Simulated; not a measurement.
# Run report: C, field-gradient calculation

The run: field-gradient calculation of C (P6₃/mmc, 4 atoms in the cell). Method and program: DFT, PBEsol, PAW with the program's default frozen-core files, scalar-relativistic, no spin polarisation.

The structure derives from an entry of the Crystallography Open Database. It belongs to a series of runs on one base structure; here: zz strain of +3 %, PAW files. Figures and captions count atoms from 1; the log counts them from 0 in places.

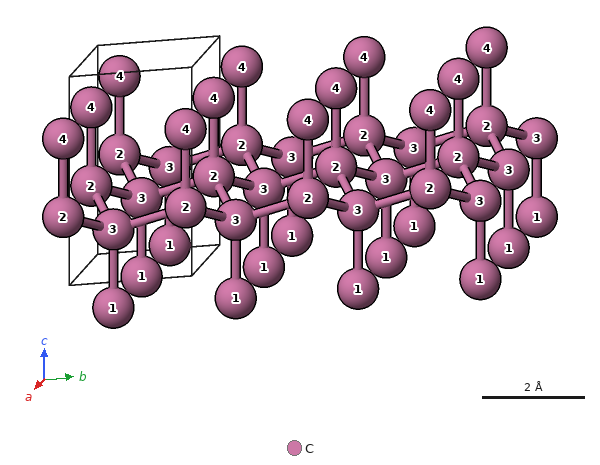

Figure 1. The input geometry (ball-and-stick view of the cell of the calculation, repeated 3 × 4 × 1, seen slightly off an axis; atoms are numbered from 1 in the order of the input).

Results in brief

```csv
quantity,value
outcome,converged
space group (tolerance 0.01 Å),P6₃/mmc (194)
electrons treated,16
free energy,−986.5263 eV
Fermi energy,14.643 eV
gap on the k-point mesh,3.31 eV
pressure,−15.86 GPa
field gradient V_zz (10²¹ V/m²),"C 0.45, C 0.45, C 0.45, C 0.45"
largest force (length of the vector),0.030 eV/Å
hardware,"1 thread of Arm Neoverse V2, 24 GiB of memory available, shared host"
wall time,2.1 s
peak memory,0.31 GiB
```

Input
```yaml
crystal:
  lattice:
    - [2.5220988435, 0.0, 0.0]
    - [-1.2610494217, 2.1842016693, 0.0]
    - [0.0, 0.0, 4.242158]
  atoms:
    - { symbol: C, position: [0.3333333333, 0.6666666667, 0.0625] }
    - { symbol: C, position: [0.6666666667, 0.3333333333, 0.5625] }
    - { symbol: C, position: [0.3333333333, 0.6666666667, 0.4375] }
    - { symbol: C, position: [0.6666666667, 0.3333333333, 0.9375] }
kpoints:
  mp_grid: { grid: [16, 16, 9] }
scf:
  occupations: { method: fermi_dirac, width: 0.05 }
hamiltonian:
  xc: pbesol
  pseudopotentials: { kind: paw }
output:
  forces: true
  stress: true
  eigenvalues: true
  efg: { contact_densities: true }
```

Command:
```bash
dft run input.yaml --threads 1 --pin off --max-ram 6144MiB --backend cpu --events-out ev --progress --plain --runs-dir out
```

The program's output
```
Engine: dft, aarch64-unknown-linux-gnu
Pseudopotentials: kind: paw
Pseudopotential: C, paw, valence charge 4, recommended cutoff 420 eV (normal), C.paw
Functional definition: PBEsol
  exchange = pbesol_x
  correlation = pbesol_c
Crystal: 4 atoms, lattice volume = 23.369 Å³
Basis set: ecut = 420 eV, 465 PW (Γ), exchange–correlation on 36×36×60 points (8 copies of the dense FFT grid, shifted against one another)
Bands: 12, of which v1, the nominal top of the filled ones, is band 8 counted from 1 (7 counted from 0)
Symmetry: 24 space group operations
Space group: P63/mmc (ITA 194), of the structure as read, at distance tolerance 2.9e-5 Å
k-points: 150 of 2304
Non-local potential: C, projectors of the file, l = 0: 2, l = 1: 2, l = 2: 1
PAW form: soft (Blöchl's): semilocal exchange-correlation on the pseudo side does not see the compensation charge
PAW frozen core: C, regenerated for the run's functional, and the local potential with it (the file was generated under x = pbe(κ = 0.804, μ = 0.2195149727645171), c = pbe(β = 0.06672455060314922))
PAW one-centre angular grid: C, 110 points (default); XC on 64 Gauss nodes
Initial density: superposition of atomic densities (neutral atoms: chi_scale 0, normalization atom), corrected by the library's trained network
Initial wavefunctions: pseudopotential atomic-orbital guess
Functional: x = pbesol(κ = 0.804, μ = 0.12345679012345678), c = pbesol(β = 0.046)
SCF iter   1: F=—  HF=-986.530148 eV  |F-HF|=—  |Δ(HF+E_count)|=         —  Δρ=7.51e-3  dr2=9.91e-3  ethr=1.77e-3  ⟨swp⟩=5.8  Hψ=10464  notcnv=0
preconditioner: auto → none  [insulator: Δε(μ)=3.270 eV  Ē_g=16.529 eV  σ=0.050 eV  W_gap=1.00  n_scr=2 (ndim 8)  ℏωp=30.7 eV  f_vac=0.000  D(μ)=0.00/eV (n_scr^D=0)  ε∞_Penn≈4.5]
SCF iter   2: F=—  HF=-986.526641 eV  |F-HF|=—  |Δ(HF+E_count)|=   3.51e-3  Δρ=2.74e-3  dr2=1.22e-3  ethr=6.19e-5  ⟨swp⟩=1.7  Hψ=3609  notcnv=0
SCF iter   3: F=—  HF=-986.526250 eV  |F-HF|=—  |Δ(HF+E_count)|=   3.91e-4  Δρ=3.02e-4  dr2=6.07e-6  ethr=7.60e-6  ⟨swp⟩=2.7  Hψ=3123  notcnv=0
SCF iter   4: F=—  HF=-986.526254 eV  |F-HF|=—  |Δ(HF+E_count)|=   4.00e-6  Δρ=2.62e-5  dr2=1.16e-7  ethr=3.80e-8  ⟨swp⟩=1.7  Hψ=2342  notcnv=0
iter 5 did not close the SCF: its close was put off for the readings that it lacked (scf_convergence_deferred on its scf_iter line)
SCF iter   5: F=-986.526254 eV  HF=-986.526254 eV  |F-HF|=1.28e-9  |Δ(HF+E_count)|=   4.49e-8  Δρ=6.10e-6  dr2=3.99e-9  ethr=7.28e-10  ⟨swp⟩=2.7  Hψ=3059  notcnv=0
SCF iter   6: F=-986.526254 eV  HF=-986.526254 eV  |F-HF|=1.23e-11  |Δ(HF+E_count)|=  8.39e-10  Δρ=4.47e-7  dr2=1.26e-11  ethr=2.50e-11  ⟨swp⟩=1.0  Hψ=5543  notcnv=0
SCF 1 converged in 6 iterations: F = -986.526254 eV  dr2 = 1.26e-11
  greatest PAW one-centre occupation: 0.638 electrons in one spin orbital (limit 2), on the C atom at site 3 (counted from 0), in its partial waves of l = 0
```

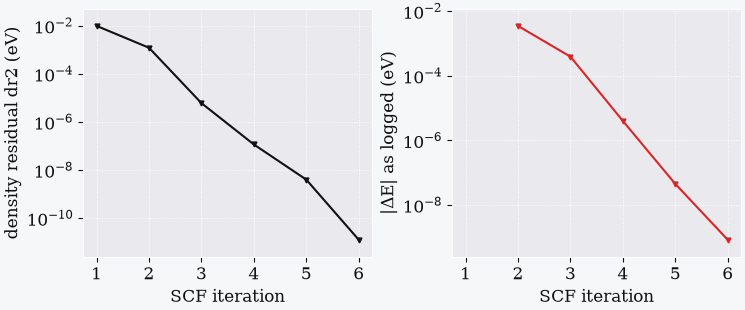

Figure 2. Convergence of the self-consistent field: density residual dr2 and size of the energy change against the SCF iteration. The residual falls at every step.

```
SCF converged after 6 iterations
Free energy (F): -986.526254 eV
Harris-Foulkes:  -986.526254 eV  (|F-HF|=1.23e-11)
Internal energy: -986.526254 eV  (E = F + TS)
E sigma→0 (E₀):  -986.526254 eV
Fermi energy:    14.642772 eV
--- Per-component energies (eV) ---
  E_band       = 62.971606
  E_kinetic    = 363.851271
  E_local      = -249.384581  (includes V_loc(G=0)·N_el)
  E_nonlocal   = 106.117671
  E_hartree    = 54.283242
  E_xc         = -192.415152
  E_vxc        = -239.536249  (∫ρ·V_xc dr)
  E_paw        = -380.941457  (= ΣΔE_a)
  E_vpaw       = -26.643028  (= ΣTr[D̂ρ^β])
  E_aug_tail   = 0.000037  (compensation charges beyond the density's cutoff)
  E_ewald      = -688.121687
  E_core_change = 0.084402  (= ΣΔE_core)
  E_smearing   = -0.000000  (= −TS)
  E_closure    = -0.000000  (closes the sum)
  Σ components = -986.526254   (vs F -986.526254, Δ=0.00e0)
--- Forces (eV/Å), atoms counted from 1 ---
  atom   1  C      0.00000000    -0.00000000     0.02963323
  atom   2  C     -0.00000000    -0.00000000     0.02963323
  atom   3  C      0.00000000    -0.00000000    -0.02963323
  atom   4  C     -0.00000000    -0.00000000    -0.02963323
  max |Σ_I F_I| component: 1.20e-16 eV/Å
--- Stress (GPa, compression-positive) ---
      -11.826317      -0.000000      -0.000000
        0.000000     -11.826317      -0.000000
       -0.000000      -0.000000     -23.939405
  P = ⅓ Tr σ = -15.8640 GPa (-158.640 kbar)
--- PAW observables at the nuclei: V_zz in 10²¹ V/m², potentials from the cell's mean, atoms counted from 1 ---
  atom   1  C  V_zz =    +0.448413   η = 0.0000   by run symmetry: allowed
            electrostatic potential = -418.341985 V   contact ρ = 859.220137 e/Å³
  atom   2  C  V_zz =    +0.448413   η = 0.0000   by run symmetry: allowed
            electrostatic potential = -418.341985 V   contact ρ = 859.220137 e/Å³
  atom   3  C  V_zz =    +0.448413   η = 0.0000   by run symmetry: allowed
            electrostatic potential = -418.341985 V   contact ρ = 859.220137 e/Å³
  atom   4  C  V_zz =    +0.448413   η = 0.0000   by run symmetry: allowed
            electrostatic potential = -418.341985 V   contact ρ = 859.220137 e/Å³
--- Band table (eV; the first three rows and the last of 150) ---
  k-point 0: bands = ["-8.3896", "-3.0782", "-0.3798", "10.1205", "10.1205", "12.5998", "13.0077", "13.0077", "17.9346", "18.0359", "18.0359", "21.0298"]
  k-point 1: bands = ["-8.3089", "-3.6200", "0.3013", "10.1829", "10.1829", "11.9926", "12.8722", "12.8722", "18.1894", "18.1894", "18.3234", "21.0160"]
  k-point 2: bands = ["-8.0673", "-4.5926", "1.6883", "10.3669", "10.3669", "10.5644", "12.5114", "12.5114", "18.5987", "18.5987", "19.1006", "20.9699"]
  k-point 149: bands = ["-0.7753", "-0.3336", "0.7602", "1.1905", "3.5091", "4.1324", "8.6153", "8.8056", "19.9757", "20.0784", "20.9726", "22.7810"]
```
